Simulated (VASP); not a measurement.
**GW on GaAs**

Wanted: how far GW moves the Kohn-Sham levels of GaAs. The cell is of the zinc-blende type, one of the forms listed for this formula. The start is a cell from a database of measured crystal structures.

Program: VASP 6.6.1. Level of theory: PBE, spin-orbit coupling; plane waves and PAW (Ga_d_GW, As_GW), in the first sound run; inputs show where later runs differ. Results are calculated unless marked as measured.

### 1. The starting structure

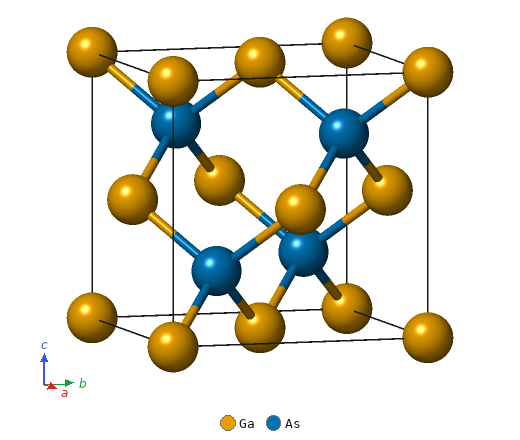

The cell as given, slightly off an axis (gallium orange, arsenic blue). This picture shows the conventional cell, with its axes. Bonds to atoms that aren't drawn are left out. Some periodic images of atoms are drawn too.

Coordinates:

```xyz
2
Lattice="0.0000 2.8268 2.8268 2.8268 0.0000 2.8268 2.8268 2.8268 0.0000" Properties=species:S:1:pos:R:3 pbc="T T T"
Ga    0.0000    0.0000    0.0000
As    1.4134    1.4134    1.4134
```

### 2. Ground state

The orbitals come from a self-consistent PBE run. EDIFF is tight for accurate orbitals, and a narrow smearing avoids fractional occupations.

Input file INCAR:

```
SYSTEM = GaAs
PREC = Accurate
ENCUT = 430
EDIFF = 1E-08
NELM = 100
ISMEAR = 0
SIGMA = 0.01
LREAL = .FALSE.
ALGO = Normal
GGA = PE
LNONCOLLINEAR = .TRUE.
MAGMOM = 0 0 0 0 0 0
NBANDS = 30
GGA_COMPAT = .FALSE.
LASPH = .TRUE.
LSORBIT = .TRUE.
LORBIT = 11
LWAVE = .TRUE.
LCHARG = .FALSE.
KPAR = 8
```

Input file POSCAR:

```
GaAs
1.0
    0.0000000000      2.8268500000      2.8268500000
    2.8268500000      0.0000000000      2.8268500000
    2.8268500000      2.8268500000      0.0000000000
Ga As
1 1
Direct
    0.0000000000      0.0000000000      0.0000000000
    0.2500000000      0.2500000000      0.2500000000
```

Input file KPOINTS:

```
Automatic mesh
0
Gamma
4 4 4
0 0 0
```

The projector-augmented-wave data sets are Ga_d_GW and As_GW (PBE family, release 64).

Command:

```console
> mpirun -np 8 vasp_ncl
```

Log:

```text
[banner, memory and clock lines left out]
running    8 mpi-ranks, on    1 nodes
 distrk:  each k-point on    1 cores,    8 groups
 distr:  one band on    1 cores,    1 groups

 POSCAR found type information on POSCAR GaAs
 POSCAR found :  2 types and       2 ions
|                                                                             |
|           W    W    AA    RRRRR   N    N  II  N    N   GGGG   !!!           |
|           W    W   A  A   R    R  NN   N  II  NN   N  G    G  !!!           |
|           W    W  A    A  R    R  N N  N  II  N N  N  G       !!!           |
|           W WW W  AAAAAA  RRRRR   N  N N  II  N  N N  G  GGG   !            |
|           WW  WW  A    A  R   R   N   NN  II  N   NN  G    G                |
|           W    W  A    A  R    R  N    N  II  N    N   GGGG   !!!           |
|                                                                             |
|     For optimal performance we recommend to set                             |
|       NCORE = 2 up to number-of-cores-per-socket                            |
|     NCORE specifies how many cores store one orbital (NPAR=cpu/NCORE).      |
|     This setting can greatly improve the performance of VASP for DFT.       |
|     The default, NCORE=1 might be grossly inefficient on modern             |
|     multi-core architectures or massively parallel machines. Do your        |
|     Unfortunately you need to use the default for GW and RPA                |
|     calculations (for HF NCORE is supported but not extensively tested      |
|     yet).                                                                   |
|                                                                             |

 LDA part: xc-table for (Slater+PW92), standard interpolation
 POSCAR, INCAR and KPOINTS ok, starting setup
 FFT: planning ... GRIDC
 FFT: planning ... GRID_SOFT
 FFT: planning ... GRID
 WAVECAR not read
 entering main loop
       N       E                     dE             d eps       ncg     rms          rms(c)
DAV:   1     0.160979809255E+03    0.16098E+03   -0.83340E+03   624   0.128E+03
DAV:   2     0.883790631935E+01   -0.15214E+03   -0.14548E+03   670   0.358E+02
DAV:   3    -0.744930752636E+01   -0.16287E+02   -0.16027E+02   742   0.137E+02
DAV:   4    -0.826203757464E+01   -0.81273E+00   -0.81144E+00   892   0.305E+01
DAV:   5    -0.827929876876E+01   -0.17261E-01   -0.17260E-01   806   0.401E+00    0.424E+00
DAV:   6    -0.810761469360E+01    0.17168E+00   -0.24702E-01   928   0.118E+01    0.242E+00
DAV:   7    -0.808457389762E+01    0.23041E-01   -0.11278E-01   830   0.266E+00    0.803E-01
DAV:   8    -0.808585987201E+01   -0.12860E-02   -0.79492E-03   858   0.893E-01    0.135E-01
DAV:   9    -0.808638481177E+01   -0.52494E-03   -0.10321E-03   774   0.426E-01    0.684E-02
DAV:  10    -0.808649965099E+01   -0.11484E-03   -0.80873E-05   846   0.721E-02    0.423E-02
DAV:  11    -0.808659314265E+01   -0.93492E-04   -0.85626E-05   692   0.516E-02    0.440E-03
DAV:  12    -0.808659782198E+01   -0.46793E-05   -0.57333E-06   776   0.163E-02    0.211E-03
DAV:  13    -0.808659800026E+01   -0.17829E-06   -0.75732E-07   770   0.691E-03    0.338E-04
DAV:  14    -0.808659801126E+01   -0.10999E-07   -0.41895E-08   748   0.168E-03    0.126E-04
DAV:  15    -0.808659801612E+01   -0.48640E-08   -0.38504E-09   530   0.571E-04
   1 F= -.80865980E+01 E0= -.80865980E+01  d E =-.805485E-75  mag=     0.0000    -0.0000     0.0000
 writing wavefunctions
```

Run time: 26 s. Hardware: 8 MPI ranks of AMD EPYC 7R43, shared host; peak memory 1.7 GiB; 3.3 min of CPU time.

The logs omit lines about the potential files and the build; timing stands in the text.

OUTCAR, selected parts (step 2):

```text
ion  position               nearest neighbor table
   1  0.000  0.000  0.000-   2 2.45   2 2.45   2 2.45   2 2.45
   2  0.250  0.250  0.250-   1 2.45   1 2.45   1 2.45   1 2.45

  LATTYP: Found a face centered cubic cell.
 ALAT       =     5.6537000000

 Subroutine GETGRP returns: Found 24 space group operations
 (whereof 24 operations were pure point group operations)

The static configuration has the point symmetry T_d .

 Found     10 irreducible k-points:

   k-points           NKPTS =     10   k-points in BZ     NKDIM =     10   number of bands    NBANDS=     30

   dimension x,y,z NGX =    28 NGY =   28 NGZ =   28
   dimension x,y,z NGXF=    56 NGYF=   56 NGZF=   56

   ENCUT  =  430.0 eV  31.60 Ry    5.62 a.u.   6.76  6.76  6.76*2*pi/ulx,y,z

   NELECT =      18.0000    total number of electrons

 k-points in reciprocal lattice and weights: Automatic mesh
   0.00000000  0.00000000  0.00000000       0.016
   0.25000000  0.00000000  0.00000000       0.062
  -0.25000000  0.00000000  0.00000000       0.062
   0.50000000  0.00000000  0.00000000       0.062
   0.25000000  0.25000000  0.00000000       0.094
   0.50000000  0.25000000  0.00000000       0.188
   0.50000000 -0.25000000  0.00000000       0.188
  -0.25000000  0.25000000  0.00000000       0.188
   0.50000000  0.50000000  0.00000000       0.047
  -0.25000000  0.50000000  0.25000000       0.094

 average (electrostatic) potential at core
       1 -66.4735       2 -50.3034

 E-fermi :   4.1326

 k-point     1 :       0.0000    0.0000    0.0000
  band No.  band energies     occupation
    ...
     14       3.6755      1.00000
     15       4.0044      1.00000
     16       4.0044      1.00000
     17       4.0044      1.00000
     18       4.0044      1.00000
     19       4.3973      0.00000
     20       4.3973      0.00000
     21       7.4665      0.00000
     22       7.4665      0.00000
     23       7.6525      0.00000
    ...

 k-point     2 :       0.2500    0.0000    0.0000
  band No.  band energies     occupation
    ...
     14      -0.2584      1.00000
     15       3.1078      1.00000
     16       3.1078      1.00000
     17       3.3116      1.00000
     18       3.3149      1.00000
     19       5.3229      0.00000
     20       5.3229      0.00000
     21       8.3989      0.00000
     22       8.3989      0.00000
     23       8.5188      0.00000
    ...

 k-point     3 :      -0.2500    0.0000    0.0000
  band No.  band energies     occupation
    ...
     14      -0.2584      1.00000
     15       3.1078      1.00000
     16       3.1078      1.00000
     17       3.3116      1.00000
     18       3.3149      1.00000
     19       5.3229      0.00000
     20       5.3229      0.00000
     21       8.3989      0.00000
     22       8.3989      0.00000
     23       8.5188      0.00000
    ...

  Total        1.0178852      1.0178852      1.0178852      0.0000000      0.0000000      0.0000000
  in kB       36.0969976     36.0969976     36.0969976      0.0000000      0.0000000      0.0000000
  external PRESSURE =      36.0969976 kB  Pullay stress =       0.0000000 kB

  energy-cutoff  :      430.00
  volume of cell :       45.18
      direct lattice vectors                 reciprocal lattice vectors
     0.000000000  2.826850000  2.826850000    -0.176875321  0.176875321  0.176875321
     2.826850000  0.000000000  2.826850000     0.176875321 -0.176875321  0.176875321
     2.826850000  2.826850000  0.000000000     0.176875321  0.176875321 -0.176875321

 POSITION                                       TOTAL-FORCE (eV/Angst)
 -----------------------------------------------------------------------------------
      0.00000      0.00000      0.00000         0.000000      0.000000      0.000000
      1.41342      1.41342      1.41342        -0.000000     -0.000000     -0.000000
 -----------------------------------------------------------------------------------
    total drift:                               -0.000000     -0.000000     -0.000000

  FREE ENERGIE OF THE ION-ELECTRON SYSTEM (eV)
  ---------------------------------------------------
  free  energy   TOTEN  =        -8.0865980161 eV

  energy  without entropy=       -8.0865980161  energy(sigma->0) =       -8.08659802

 Spin-Orbit-Coupling matrix elements
 Ion:    1  E_soc:     -0.0163299
 Ion:    2  E_soc:     -0.0270799

 total charge
# of ion       s       p       d       tot
------------------------------------------
    1        0.857   0.813   9.949  11.620
    2        1.177   1.601   0.030   2.808
--------------------------------------------------
tot          2.034   2.414   9.979  14.428

 magnetization (x)
# of ion       s       p       d       tot
------------------------------------------
    1       -0.000  -0.000   0.000  -0.000
    2       -0.000   0.000   0.000  -0.000
--------------------------------------------------
tot         -0.000  -0.000   0.000  -0.000

 magnetization (y)
# of ion       s       p       d       tot
------------------------------------------
    1        0.000   0.000  -0.000   0.000
    2        0.000   0.000  -0.000   0.000
--------------------------------------------------
tot          0.000   0.000  -0.000   0.000

 magnetization (z)
# of ion       s       p       d       tot
------------------------------------------
    1        0.000  -0.000   0.000   0.000
    2       -0.000   0.000   0.000   0.000
--------------------------------------------------
tot          0.000   0.000   0.000   0.000

[... 3 further parts left out ...]
```

The gap is read on the k-mesh alone, so it is an upper bound where the band edges lie off the mesh. LASPH is switched on together with spin-orbit coupling, so the change from the scalar run holds both.

A gap read on the k-mesh alone can miss the band edges.

This step gave:

```yaml
free_energy_toten: -8.087 eV
fermi_energy: 4.133 eV
pressure: 3.610 GPa
gap_on_the_k_mesh: 0.3929 eV
least_direct_gap_on_the_k_mesh: 0.3929 eV
```

The spin moment in the PAW sphere vanishes on all atoms.

On-site spin-orbit energy by atom:

```tsv
atom	on-site spin-orbit energy (eV)
Ga1	-0.0163
As2	-0.0271
```

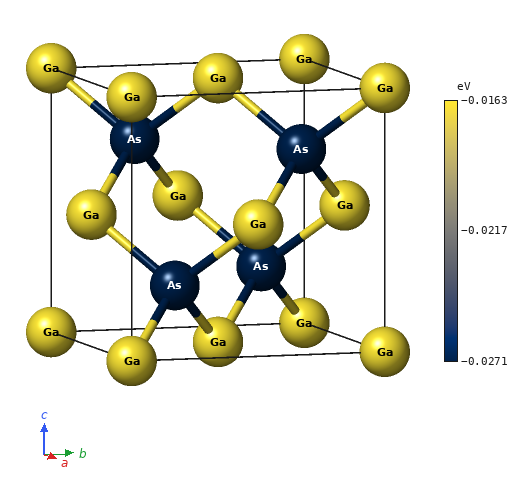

Atoms coloured by on-site spin-orbit energy. Bonds to atoms that aren't drawn are left out. Some periodic images of atoms are drawn too.

The cell has a gap of 0.393 eV on this mesh and a pressure of +3.6 GPa, which holds the misfit of the given cell and coordinates with this functional, and any error of cutoff, mesh and data sets.

### 3. Empty bands, SOC yes, program vasp ncl

ALGO = Exact makes the empty bands from the converged ground state in one step. LOPTICS writes the k-derivatives of the orbitals (WAVEDER), which give the long-wavelength limit of the screening.

Input file INCAR:

```
SYSTEM = GaAs
PREC = Accurate
ENCUT = 430
ISMEAR = 0
SIGMA = 0.01
LREAL = .FALSE.
GGA = PE
LNONCOLLINEAR = .TRUE.
MAGMOM = 0 0 0 0 0 0
NBANDS = 272
GGA_COMPAT = .FALSE.
LASPH = .TRUE.
LSORBIT = .TRUE.
ALGO = Exact
NELM = 1
LWAVE = .TRUE.
LCHARG = .FALSE.
LOPTICS = .TRUE.
NEDOS = 1000
CSHIFT = 0.1
```

POSCAR is that of step 2.

KPOINTS is that of step 2.

Command:

```console
> mpirun -np 8 vasp_ncl
```

Log:

```text
[banner, memory and clock lines left out]
running    8 mpi-ranks, on    1 nodes
 distrk:  each k-point on    8 cores,    1 groups
 distr:  one band on    1 cores,    8 groups

 POSCAR found type information on POSCAR GaAs
 POSCAR found :  2 types and       2 ions
 [... a notice as in an earlier step ...]

 LDA part: xc-table for (Slater+PW92), standard interpolation
 found WAVECAR, reading the header
  number of bands has changed, file:    30 present:   272
  trying to continue reading WAVECAR, but it might fail
 POSCAR, INCAR and KPOINTS ok, starting setup
 FFT: planning ... GRIDC
 FFT: planning ... GRID_SOFT
 FFT: planning ... GRID
 reading WAVECAR
 random initialization beyond band           30
 the WAVECAR file was read successfully
 initial charge from wavefunction
 entering main loop
       N       E                     dE             d eps       ncg     rms          rms(c)
DIA:   1    -0.808659801801E+01   -0.80866E+01    0.00000E+00     0   0.000E+00
   1 F= -.80865980E+01 E0= -.80865980E+01  d E =-.354142E-16  mag=    -0.0000    -0.0000    -0.0000
 writing wavefunctions
 optical routines
 imaginary and real dielectric function
 recalculating local potential from charge density
 direction            1
 direction            2
 direction            3
```

It took 39 s on 8 MPI ranks; peak memory 1.9 GiB; 5.1 min of CPU time.

From OUTCAR (step 3):

```text
The static configuration has the point symmetry T_d .

 Found     10 irreducible k-points:

   k-points           NKPTS =     10   k-points in BZ     NKDIM =     10   number of bands    NBANDS=    272

   NELECT =      18.0000    total number of electrons

 E-fermi :   4.0585

 k-point     2 :       0.2500    0.0000    0.0000
  band No.  band energies     occupation
    ...
     14      -0.2584      1.00000
     15       3.1078      1.00000
     16       3.1078      1.00000
     17       3.3115      1.00000
     18       3.3149      1.00000
     19       5.3229      0.00000
     20       5.3229      0.00000
     21       8.3989      0.00000
     22       8.3989      0.00000
     23       8.5188      0.00000
    ...

 k-point     3 :      -0.2500    0.0000    0.0000
  band No.  band energies     occupation
    ...
     14      -0.2584      1.00000
     15       3.1078      1.00000
     16       3.1078      1.00000
     17       3.3115      1.00000
     18       3.3149      1.00000
     19       5.3229      0.00000
     20       5.3229      0.00000
     21       8.3989      0.00000
     22       8.3989      0.00000
     23       8.5188      0.00000
    ...

  Total        1.0171111      1.0171111      1.0171111     -0.0000000     -0.0000000      0.0000000
  in kB       36.0695461     36.0695461     36.0695461     -0.0000000     -0.0000000      0.0000000
  external PRESSURE =      36.0695461 kB  Pullay stress =       0.0000000 kB

  FREE ENERGIE OF THE ION-ELECTRON SYSTEM (eV)
  ---------------------------------------------------
  free  energy   TOTEN  =        -8.0865980180 eV

  energy  without entropy=       -8.0865980180  energy(sigma->0) =       -8.08659802

 plasma frequency squared (from intraband transitions) (eV^2)
  --------------------------------------------------------------------------------------
       0.000       0.000      -0.000
       0.000       0.000       0.000
      -0.000       0.000       0.000

 Spin-Orbit-Coupling matrix elements
 Ion:    1  E_soc:     -0.0163299
 Ion:    2  E_soc:     -0.0270800

[... 10 parts as in an earlier step ...]

[... 3 further parts left out ...]
```

WAVECAR now holds 272 bands for 18 electrons. Its independent-particle dielectric tensor has xx, yy, zz = 190.0, 190.0, 190.0 on this mesh, which isn't tested for convergence in mesh or bands and lacks local fields. A value this large is set by the few k points at the smallest gap, and it enters the screening of any GW step.

[end of part 1 of 3]

[Lines on the potential files, build, host, timing and source positions are cut from VASP's logs without a mark.]

[Logs are printed without paths, hosts, clocks, repeated set-up lines and the standing remarks that a program may print on its own settings, such as how far it seeks lower states.]

[Hosts, paths, dates, database ids (printed as entryN), source tags and the programs' standing remarks are cut or masked in the printed files.]

[Pressures printed for these runs are not shown converged in the cutoff: they can be off by several GPa and have the wrong sign.]

[In band tables of VASP the shares of atoms and orbitals are scaled to a sum of 1 inside the atoms' spheres.]
